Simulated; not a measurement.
**Li3VO4 (Pmn2_1): O_i (7-fold void), q = +1**

Wanted: the geometry of O_i (7-fold void) at charge +1 in Li3VO4 (Pmn2_1), and the states that it brings. We take a cell of 64 host atoms with 1 O put in.

Main program and level: unnamed code; plane-wave PAW DFT, PBEsol; relaxation and single points of a defect supercell at fixed charge in a uniform background.

### Step 1. Set-up

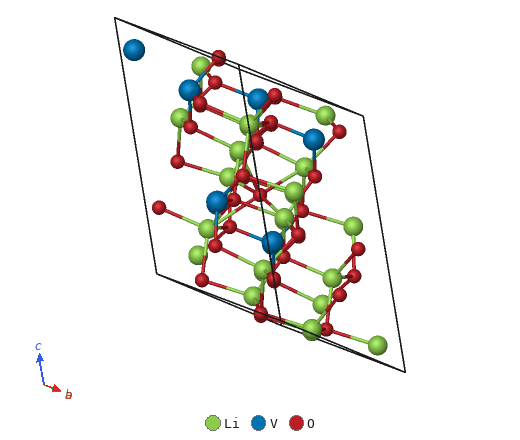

The starting structure, seen slightly off an axis (lithium green, vanadium blue, oxygen red). Bonds to atoms that aren't drawn are left out. Some periodic images of atoms are drawn too.

The cell holds 65 atoms: 24 Li, 8 V and 33 O. Cell: a = 9.648 Å, b = 9.648 Å, c = 9.648 Å, α = 98.7°, β = 111.7°, γ = 118.7°. It derives from Li3VO4 (space group Pmn2_1). Nearest the centre at fractional (0.656, 0.388, 0.268): O65 at 0.00 Å, O37 at 2.05 Å, Li4 at 2.06 Å, Li15 at 2.06 Å, O47 at 2.07 Å, O51 at 2.07 Å, Li23 at 2.08 Å, V28 at 2.27 Å. The cell carries charge +1.

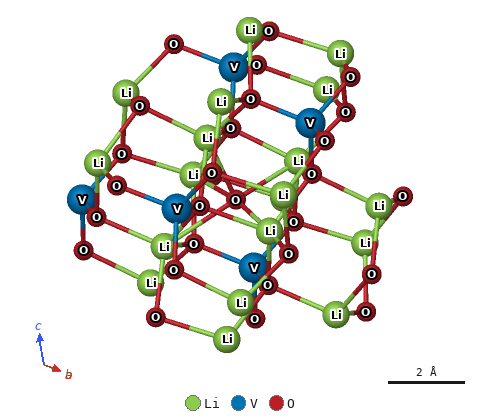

The atoms within 5 Å of the centre.

Known beforehand: the electronic dielectric constant, (3.25, 3.13, 3.33), and the static one, (6.65, 6.29, 7.70), from a response run on this crystal (DFPT, PBEsol) at that run's own cell.

The cell's shortest repeat is 9.6 Å.

The run is spin-polarised, with the moment locked to 1 μB.

### Step 2. Geometry, PBEsol

Each atom starts 0.05 Å or so off its site in a random direction: a symmetric start keeps its symmetry, and would miss off-centre moves and Jahn–Teller distortions. Forces are taken at one point at (¼, ¼, ¼). The cell holds 1 electron fewer than the neutral one, with a uniform background that keeps it neutral on the whole. The electron count is odd, so at least one spin is unpaired; this run locks the moment at 1 μB.

qp1_M1.relax/input.yaml

```yaml
crystal:
  lattice:
    - [-6.28601216, 5.41796067, 4.92165736]
    - [6.28601216, -5.41796067, 4.92165736]
    - [6.28601216, 5.41796067, -4.92165736]
  atoms:
    - { symbol: Li, position: [0.33914451, 0.12883353, 0.45779915] }
    - { symbol: Li, position: [0.33914451, 0.62883353, 0.95779915] }
    - { symbol: Li, position: [0.83914451, 0.12883353, 0.95779915] }
    - { symbol: Li, position: [0.83914451, 0.62883353, 0.45779915] }
    - { symbol: Li, position: [0.42103438, 0.38134536, 0.29220085] }
    - { symbol: Li, position: [0.42103438, 0.88134536, 0.79220085] }
    - { symbol: Li, position: [0.92103438, 0.38134536, 0.79220085] }
    - { symbol: Li, position: [0.92103438, 0.88134536, 0.29220085] }
    - { symbol: Li, position: [0.42103438, 0.12883353, 0.03968902] }
    - { symbol: Li, position: [0.42103438, 0.62883353, 0.53968902] }
    - { symbol: Li, position: [0.92103438, 0.12883353, 0.53968902] }
    - { symbol: Li, position: [0.92103438, 0.62883353, 0.03968902] }
    - { symbol: Li, position: [0.33914451, 0.38134536, 0.71031098] }
    - { symbol: Li, position: [0.33914451, 0.88134536, 0.21031098] }
    - { symbol: Li, position: [0.83914451, 0.38134536, 0.21031098] }
    - { symbol: Li, position: [0.83914451, 0.88134536, 0.71031098] }
    - { symbol: Li, position: [0.08861835, 0.25533765, 0.33328069] }
    - { symbol: Li, position: [0.08861835, 0.75533765, 0.83328069] }
    - { symbol: Li, position: [0.58861835, 0.25533765, 0.83328069] }
    - { symbol: Li, position: [0.58861835, 0.75533765, 0.33328069] }
    - { symbol: Li, position: [0.17205696, 0.25533765, 0.91671931] }
    - { symbol: Li, position: [0.17205696, 0.75533765, 0.41671931] }
    - { symbol: Li, position: [0.67205696, 0.25533765, 0.41671931] }
    - { symbol: Li, position: [0.67205696, 0.75533765, 0.91671931] }
    - { symbol: V, position: [0.08546854, 0.00052658, 0.08494196] }
    - { symbol: V, position: [0.08546854, 0.50052658, 0.58494196] }
    - { symbol: V, position: [0.58546854, 0.00052658, 0.58494196] }
    - { symbol: V, position: [0.58546854, 0.50052658, 0.08494196] }
    - { symbol: V, position: [0.16558462, 0.00052658, 0.66505804] }
    - { symbol: V, position: [0.16558462, 0.50052658, 0.16505804] }
    - { symbol: V, position: [0.66558462, 0.00052658, 0.16505804] }
    - { symbol: V, position: [0.66558462, 0.50052658, 0.66505804] }
    - { symbol: O, position: [0.21519257, 0.1676592, 0.27234663] }
    - { symbol: O, position: [0.21519257, 0.6676592, 0.77234663] }
    - { symbol: O, position: [0.71519257, 0.1676592, 0.77234663] }
    - { symbol: O, position: [0.71519257, 0.6676592, 0.27234663] }
    - { symbol: O, position: [0.41314872, 0.32682811, 0.08632061] }
    - { symbol: O, position: [0.41314872, 0.82682811, 0.58632061] }
    - { symbol: O, position: [0.91314872, 0.32682811, 0.58632061] }
    - { symbol: O, position: [0.91314872, 0.82682811, 0.08632061] }
    - { symbol: O, position: [0.21519257, 0.44284594, 0.54753337] }
    - { symbol: O, position: [0.21519257, 0.94284594, 0.04753337] }
    - { symbol: O, position: [0.71519257, 0.44284594, 0.04753337] }
    - { symbol: O, position: [0.71519257, 0.94284594, 0.54753337] }
    - { symbol: O, position: [0.14531257, 0.44284594, 0.97765337] }
    - { symbol: O, position: [0.14531257, 0.94284594, 0.47765337] }
    - { symbol: O, position: [0.64531257, 0.44284594, 0.47765337] }
    - { symbol: O, position: [0.64531257, 0.94284594, 0.97765337] }
    - { symbol: O, position: [0.14531257, 0.1676592, 0.70246663] }
    - { symbol: O, position: [0.14531257, 0.6676592, 0.20246663] }
    - { symbol: O, position: [0.64531257, 0.1676592, 0.20246663] }
    - { symbol: O, position: [0.64531257, 0.6676592, 0.70246663] }
    - { symbol: O, position: [0.37002561, 0.05452162, 0.81550399] }
    - { symbol: O, position: [0.37002561, 0.55452162, 0.31550399] }
    - { symbol: O, position: [0.87002561, 0.05452162, 0.31550399] }
    - { symbol: O, position: [0.87002561, 0.55452162, 0.81550399] }
    - { symbol: O, position: [0.48901763, 0.05452162, 0.43449601] }
    - { symbol: O, position: [0.48901763, 0.55452162, 0.93449601] }
    - { symbol: O, position: [0.98901763, 0.05452162, 0.93449601] }
    - { symbol: O, position: [0.98901763, 0.55452162, 0.43449601] }
    - { symbol: O, position: [0.49050749, 0.32682811, 0.66367939] }
    - { symbol: O, position: [0.49050749, 0.82682811, 0.16367939] }
    - { symbol: O, position: [0.99050749, 0.32682811, 0.16367939] }
    - { symbol: O, position: [0.99050749, 0.82682811, 0.66367939] }
    - { symbol: O, position: [0.655866, 0.388351, 0.267515] }
  host:
    repeats: [1, 1, 1]
    atoms:
      - { symbol: Li, position: [0.33914451, 0.12883353, 0.45779915] }
      - { symbol: Li, position: [0.33914451, 0.62883353, 0.95779915] }
      # ... 62 more atoms of the perfect host
total_charge: 1
basis:
  ecutwfc: 420
  xc_grid: 2
hamiltonian:
  xc: pbesol
kpoints:
  mp_grid: { grid: [1, 1, 1], shift: [0.25, 0.25, 0.25] }
magnetization:
  spin_polarized: true
  initial_magnetization: 1
  spin_locking: { lock_magnetization: hard }
scf:
  occupations: { method: fixed }
  max_iter: 60
output:
  forces: true
  charged_corrections:
    epsilon: [3.25, 3.13, 3.33]
    static_epsilon: [6.65, 6.29, 7.7]
    defect_position: [0.655866, 0.388351, 0.267515]
relax:
  f_tol: 0.02
  max_steps: 80
  random_displacement: { amplitude: 0.05, seed: 8060 }
checkpoint:
  write: "../qp1_M1.relax.run"
  compress: false
  write_wavefunctions: true
  write_every: 100000
```

The run is started by

```bash
$ dft run input.yaml --threads 4 --pin off --max-ram 7536MiB --backend cpu --events-out ev --progress --plain --runs-dir out
```

Numbers of over 12 decimals in the logs are rounded to 6 here.

The program printed:

```text
[... repeated set-up lines and file paths are left out, and long positions are rounded to six places ...]
Engine: dft, aarch64-unknown-linux-gnu
Pseudopotentials: kind: paw
Pseudopotential: Li, paw, valence charge 3, recommended cutoff 420 eV (normal), Li.paw
Pseudopotential: V, paw, valence charge 13, recommended cutoff 420 eV (normal), V.paw
Pseudopotential: O, paw, valence charge 6, recommended cutoff 420 eV (normal), O.paw
Functional definition: PBEsol
  exchange = pbesol_x
  correlation = pbesol_c
Crystal: 65 atoms, lattice volume = 670.475 Å³
Basis set: ecut = 420 eV, 13091 PW (Γ), exchange–correlation on 144×144×144 points (8 copies of the dense FFT grid, shifted against one another)
Bands: 252, of which v1, the nominal top of the filled ones, is band 187 counted from 1 (186 counted from 0)
Symmetry: 1 space group operations
k-points: 1
Non-local potential: Li, projectors of the file, l = 0: 3, l = 1: 2, l = 2: 1
Non-local potential: V, projectors of the file, l = 0: 3, l = 1: 2, l = 2: 3, l = 3: 1
Non-local potential: O, projectors of the file, l = 0: 2, l = 1: 2, l = 2: 1
PAW form: soft (Blöchl's): semilocal exchange-correlation on the pseudo side does not see the compensation charge
PAW frozen core: V, regenerated for the run's functional, and the local potential with it (the file was generated under x = pbe(κ = 0.804, μ = 0.219515), c = pbe(β = 0.066725))
PAW frozen core: O, regenerated for the run's functional, and the local potential with it (the file was generated under x = pbe(κ = 0.804, μ = 0.219515), c = pbe(β = 0.066725))
PAW one-centre angular grid: Li, 110 points (default); XC on 64 Gauss nodes
PAW one-centre angular grid: V, 590 points (default); XC on 64 Gauss nodes
PAW one-centre angular grid: O, 110 points (default); XC on 64 Gauss nodes
Initial density: superposition of atomic densities (chi_scale 0.1, normalization cell, long waves kept (reshape's long-wave potential 0.27 eV rms))
Starting moments: Σ|m| = 1 μB on 65 of 65 sites
Initial wavefunctions: pseudopotential atomic-orbital guess
Functional: x = pbesol(κ = 0.804, μ = 0.123457), c = pbesol(β = 0.046)
SCF iter   1: F=—  HF=-46552.559596 eV  |F-HF|=—  |Δ(HF+E_count)|=         —  Δρ=8.52e-2 (↑8.52e-2 ↓7.77e-2)  dr2=3.11e2  dr2_m=5.36e-1  M=1.000 μB ∫|m|=1.043 μB  β_m=0.30  ethr=3.10e-3  ⟨swp⟩=4.0  Hψ=1282  notcnv=0  defer=100
preconditioner: auto → Resta (q_TF=auto, 2.474 Å⁻¹)  ε∞=5.1  [insulator: Δε(μ)=0.047 eV  Ē_g=11.429 eV  n_scr=170 (ndim 8)  ℏωp=23.2 eV  f_vac=0.000  ε∞_Penn≈5.1]
spin=Collinear: Resta preconditioning applied to the charge; magnetization (m = ρ↑ − ρ↓) channel mixes plain (no charge-response kernel on spin).
SCF iter   2: F=—  HF=-46543.788913 eV  |F-HF|=—  |Δ(HF+E_count)|=    8.77e0  Δρ=5.77e-2 (↑5.62e-2 ↓5.77e-2)  dr2=1.19e2  dr2_m=4.40e-1  M=1.000 μB ∫|m|=1.067 μB  β_m=0.25  ethr=3.10e-3  ⟨swp⟩=3.0  Hψ=1171  notcnv=0  defer=122
SCF iter   3: F=—  HF=-46532.524987 eV  |F-HF|=—  |Δ(HF+E_count)|=    1.13e1  Δρ=2.93e-2 (↑2.93e-2 ↓2.68e-2)  dr2=1.90e1  dr2_m=4.83e-1  M=1.000 μB ∫|m|=1.069 μB  β_m=0.37  ethr=3.10e-3  ⟨swp⟩=3.0  Hψ=897  notcnv=0  defer=120
SCF iter   4: F=—  HF=-46530.392219 eV  |F-HF|=—  |Δ(HF+E_count)|=    2.13e0  Δρ=2.04e-2 (↑2.04e-2 ↓1.75e-2)  dr2=6.74e0  dr2_m=3.47e-1  M=1.000 μB ∫|m|=1.090 μB  β_m=0.41  ethr=3.10e-3  ⟨swp⟩=2.0  Hψ=837  notcnv=0  defer=122
SCF iter   5: F=—  HF=-46530.394915 eV  |F-HF|=—  |Δ(HF+E_count)|=   2.70e-3  Δρ=1.76e-2 (↑1.76e-2 ↓1.37e-2)  dr2=4.79e0  dr2_m=2.84e-1  M=1.000 μB ∫|m|=1.373 μB  β_m=0.40  ethr=1.81e-3  ⟨swp⟩=2.0  Hψ=759  notcnv=0  defer=118
SCF iter   6: F=—  HF=-46530.243559 eV  |F-HF|=—  |Δ(HF+E_count)|=   1.51e-1  Δρ=1.71e-2 (↑1.71e-2 ↓1.16e-2)  dr2=2.89e0  dr2_m=2.91e-1  M=1.000 μB ∫|m|=1.618 μB  β_m=0.40  ethr=1.28e-3  ⟨swp⟩=2.0  Hψ=654  notcnv=0  defer=125
SCF iter   7: F=—  HF=-46530.210521 eV  |F-HF|=—  |Δ(HF+E_count)|=   3.30e-2  Δρ=8.61e-3 (↑8.61e-3 ↓4.56e-3)  dr2=6.64e-1  dr2_m=1.06e-1  M=1.000 μB ∫|m|=1.836 μB  β_m=0.44  ethr=7.76e-4  ⟨swp⟩=2.0  Hψ=659  notcnv=0  defer=124
SCF iter   8: F=—  HF=-46530.263692 eV  |F-HF|=—  |Δ(HF+E_count)|=   5.32e-2  Δρ=4.04e-3 (↑4.04e-3 ↓3.49e-3)  dr2=1.92e-1  dr2_m=3.74e-2  M=1.000 μB ∫|m|=1.955 μB  β_m=0.46  ethr=1.78e-4  ⟨swp⟩=2.0  Hψ=689  notcnv=0  defer=125
SCF iter   9: F=—  HF=-46530.279764 eV  |F-HF|=—  |Δ(HF+E_count)|=   1.61e-2  Δρ=2.63e-3 (↑2.51e-3 ↓2.63e-3)  dr2=7.79e-2  dr2_m=2.54e-2  M=1.000 μB ∫|m|=2.021 μB  β_m=0.48  ethr=5.15e-5  ⟨swp⟩=2.5  Hψ=835  notcnv=0  defer=127
SCF iter  10: F=—  HF=-46530.295532 eV  |F-HF|=—  |Δ(HF+E_count)|=   1.58e-2  Δρ=1.88e-3 (↑1.73e-3 ↓1.88e-3)  dr2=1.96e-2  dr2_m=1.50e-2  M=1.000 μB ∫|m|=2.067 μB  β_m=0.56  ethr=2.09e-5  ⟨swp⟩=2.5  Hψ=699  notcnv=0  defer=127
SCF iter  11: F=—  HF=-46530.307354 eV  |F-HF|=—  |Δ(HF+E_count)|=   1.18e-2  Δρ=1.79e-3 (↑1.79e-3 ↓1.21e-3)  dr2=7.69e-3  dr2_m=1.19e-2  M=1.000 μB ∫|m|=2.095 μB  β_m=0.78  ethr=5.27e-6  ⟨swp⟩=2.0  Hψ=649  notcnv=0  defer=127
SCF iter  12: F=—  HF=-46530.321030 eV  |F-HF|=—  |Δ(HF+E_count)|=   1.37e-2  Δρ=1.72e-3 (↑1.72e-3 ↓1.53e-3)  dr2=2.84e-2  dr2_m=1.01e-2  M=1.000 μB ∫|m|=2.158 μB  β_m=0.59  ethr=2.06e-6  ⟨swp⟩=2.5  Hψ=771  notcnv=0  defer=127
[...]
relax step  10: F+E_penalty+E_count = -46534.28489784 eV  Δ(F+E_penalty+E_count) = -2.861e-2 eV  max|allowed force component| = 4.801e-1 eV/Å  Δτ_max = 0.1929 Å  (10 SCF iters, dr2 threshold 2.09e-5 eV, accepted)
relax step  11: F+E_penalty+E_count = -46534.30468691 eV  Δ(F+E_penalty+E_count) = -1.979e-2 eV  max|allowed force component| = 1.676e-1 eV/Å  Δτ_max = 0.0656 Å  (8 SCF iters, dr2 threshold 2.52e-5 eV, accepted)
relax step  12: F+E_penalty+E_count = -46534.30760641 eV  Δ(F+E_penalty+E_count) = -2.920e-3 eV  max|allowed force component| = 8.278e-2 eV/Å  Δτ_max = 0.0243 Å  (9 SCF iters, dr2 threshold 3.42e-6 eV, accepted)
relax step  13: F+E_penalty+E_count = -46534.30846922 eV  Δ(F+E_penalty+E_count) = -8.628e-4 eV  max|allowed force component| = 4.665e-2 eV/Å  Δτ_max = 0.0278 Å  (10 SCF iters, dr2 threshold 8.35e-7 eV, accepted)
relax step  14: F+E_penalty+E_count = -46534.30870484 eV  Δ(F+E_penalty+E_count) = -2.356e-4 eV  max|allowed force component| = 6.316e-2 eV/Å  Δτ_max = 0.0226 Å  (8 SCF iters, dr2 threshold 5.31e-7 eV, accepted)
relax step  15: F+E_penalty+E_count = -46534.30898428 eV  Δ(F+E_penalty+E_count) = -2.794e-4 eV  max|allowed force component| = 1.266e-2 eV/Å  Δτ_max = 0.0191 Å  (7 SCF iters, dr2 threshold 1.27e-6 eV, accepted)
[...]
relax step  16: F+E_penalty+E_count = -46534.30898464 eV  Δ(F+E_penalty+E_count) = -3.597e-7 eV  max|allowed force component| = 1.278e-2 eV/Å  Δτ_max = 0.0000 Å  (5 SCF iters, accepted)
NSCF: frozen V_eff on 1 k-points
the band table was solved once a step of the walk had ended and its energy, with any forces and stress, was formed, with the checks that follow a solve (2119 applications of the Hamiltonian). They found nothing against the state; [...]
SCF converged after 5 iterations
Magnetization: 1.0000 μB (187.0000 up, 186.0000 down)
Absolute magnetization: 1.1207 μB (∫|ρ↑−ρ↓|, with the PAW one-centre terms)
Spin contamination: 0.0032 ħ² per cell (⟨S²⟩ above its minimum at these occupations)
Per-site moments (μB) at R_I (Å): [(4.5530751399894894e-5, 0.800505), (-9.049454212670847e-5, 0.800084), (3.3992109159093232e-6, 0.796760), [... 62 left out ...]
Free energy (F): -46534.308985 eV
Harris-Foulkes:  -46534.308985 eV  (|F-HF|=8.73e-10)
Internal energy: -46534.308985 eV  (E = F + TS)
E sigma→0 (E₀):  -46534.308985 eV
Fermi energy:    3.315747 (↑ 3.226963, ↓ 3.315747) eV
--- Per-component energies (eV) ---
  E_band       = -4933.495025
  E_kinetic    = 8996.652628
  E_local      = -29326.739818  (includes V_loc(G=0)·N_el)
  E_nonlocal   = 407.640982
  E_hartree    = 11362.308522
  E_xc         = -3696.939085
  E_vxc        = -4736.365862  (∫ρ·V_xc dr)
  E_paw        = -14164.839510  (= ΣΔE_a)
  E_vpaw       = -2999.384298  (= ΣTr[D̂ρ^β])
  E_aug_tail   = 0.083412  (compensation charges beyond the density's cutoff)
  E_ewald      = -20114.838050
  E_core_change = 2.361934  (= ΣΔE_core)
  E_smearing   = -0.000000  (= −TS)
  E_closure    = -0.000000  (closes the sum)
  E_deformation_potential = 15.166494  (in the stress; not in F)
  Σ components = -46534.308985   (vs F -46534.308985, Δ=0.00e0)
--- Forces (eV/Å), atoms counted from 1 ---
  atom   1  Li     0.00035397    -0.00005066     0.00017625
  atom   2  Li    -0.00254430     0.00002727    -0.00172549
  [... 1 atom left out ...]
  atom   4  Li     0.00241352     0.00130188     0.00136784
  atom   5  Li    -0.00100754    -0.00022400    -0.00045674
  [... 3 atoms left out ...]
  atom   9  Li     0.00116057    -0.00002445    -0.00005471
  [... 5 atoms left out ...]
  atom  15  Li    -0.00161408     0.00197002     0.00113778
  [... 7 atoms left out ...]
  atom  23  Li    -0.00006280     0.00066165    -0.00052062
  [... 4 atoms left out ...]
  atom  28  V      0.00003694    -0.00718890    -0.00225049
  [... 8 atoms left out ...]
  atom  37  O     -0.00077055    -0.00407710     0.01208393
  [... 9 atoms left out ...]
  atom  47  O      0.00218857     0.00243078    -0.00042765
  [... 3 atoms left out ...]
  atom  51  O     -0.00191394     0.00219467     0.00090322
  [... 13 atoms left out ...]
  atom  65  O     -0.00016625     0.01277958    -0.00798087
  max |Σ_I F_I| component: 9.07e-5 eV/Å
--- Charged-cell corrections in eV (Makov–Payne, q = +1.000 e, ε = [6.650, 6.290, 7.700]) ---
  F (periodic)     = -46534.308985  (uncorrected; the corrections below are reported, never added to it)
  E_corr1          = +0.345639  (monopole, q²α_M/2ε̄L, of the cell on which ε is isotropic)
  F Makov-Payne    = -46533.963346  (F + E_corr1; no measured alignment; for a localised charge, not one spread in a band: unchecked)
  no potential alignment in this run, which stands beside a crystal: run the host's input off dft write-host-input, and read the two finished runs by dft place-levels (neither reads a slab, a wire or a sheet, whose cell leaves a vacuum)
--- Band table (eV) ---
  k-point 0 ↑: bands = ["-60.1952", "-59.6427", "-59.6125", "-59.6058", [... 244 left out ...] "13.8897", "13.9418", "13.9808", "14.0812"]
  k-point 0 ↓: bands = ["-60.2121", "-59.6432", "-59.6163", "-59.6086", [... 244 left out ...] "13.8934", "13.9503", "13.9884", "14.0912"]
--- Relaxed structure (16 steps of the walk, 16 accepted, 0 SCFs on fresh bases) ---
  F+E_penalty+E_count = -46534.30898464 eV   max|allowed force component| = 1.278e-2 eV/Å
  atoms:
    - { symbol: Li, position: [0.344242, 0.127170, 0.462913] }
    - { symbol: Li, position: [0.345099, 0.633177, 0.959438] }
    [... 1 atom left out ...]
    - { symbol: Li, position: [0.846183, 0.630983, 0.463063] }
    - { symbol: Li, position: [0.420134, 0.382606, 0.327952] }
    [... 3 atoms left out ...]
    - { symbol: Li, position: [0.419911, 0.091230, 0.037998] }
    [... 5 atoms left out ...]
    - { symbol: Li, position: [0.845918, 0.383529, 0.215364] }
    [... 7 atoms left out ...]
    - { symbol: Li, position: [0.679088, 0.257438, 0.422045] }
    [... 4 atoms left out ...]
    - { symbol: V, position: [0.602976, 0.516528, 0.087218] }
    [... 8 atoms left out ...]
    - { symbol: O, position: [0.362093, 0.332577, 0.034207] }
    [... 9 atoms left out ...]
    - { symbol: O, position: [0.653816, 0.446057, 0.485076] }
    [... 3 atoms left out ...]
    - { symbol: O, position: [0.654088, 0.168974, 0.208440] }
    [... 13 atoms left out ...]
    - { symbol: O, position: [0.479026, 0.322258, 0.154736] }
```

The job ended after 5.3 min (4 threads of Arm Neoverse V1, shared host; peak memory 2.1 GiB).

[end of part 1 of 2]

[Logs are printed without paths, hosts, clocks, repeated set-up lines and the standing remarks that a program may print on its own settings, such as how far it seeks lower states.]

[Hosts, paths, dates, database ids (printed as entryN), source tags and the programs' standing remarks are cut or masked in the printed files.]

[A defect's name tells the site on which it was built; relaxed atoms can leave that site.]

[For some hosts the program warned that the k-mesh of the response run may be too coarse for force constants and the static dielectric constant; such warnings are not shown here.]
